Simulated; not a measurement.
# FeCO₃: which moments are parallel?

Siderite (FeCO₃) in the trigonal space group R3̄c. Collinear spins, PBEsol+U. Red arrows stand for moments up, blue ones for moments down; the arrows' direction in space is only a way to draw them. Other atoms are drawn small. Thin lines mark a cell that repeats in the calculation.

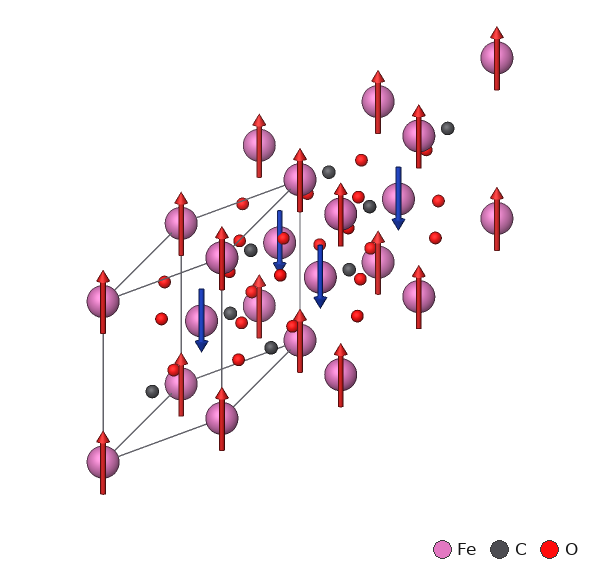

The Fe atoms carry 3.48 μB each, as the program attributes them to the atoms. Counted once each, as many moments point up as down, so the order is antiferromagnetic; the picture shows some atoms more than once. Seen from any one Fe atom, all six Fe at 3.73 Å are antiparallel; all six Fe at 4.69 Å are parallel; all six Fe at 5.80 Å are parallel. One run doesn't tell whether another order has a lower energy.

The run (SCF, PBEsol+U, spin-polarised, FeCO3, 10 atoms, k-mesh 8×8×8, cutoff 420 eV) took 63 s on 4 threads of Arm Neoverse V2, shared host.
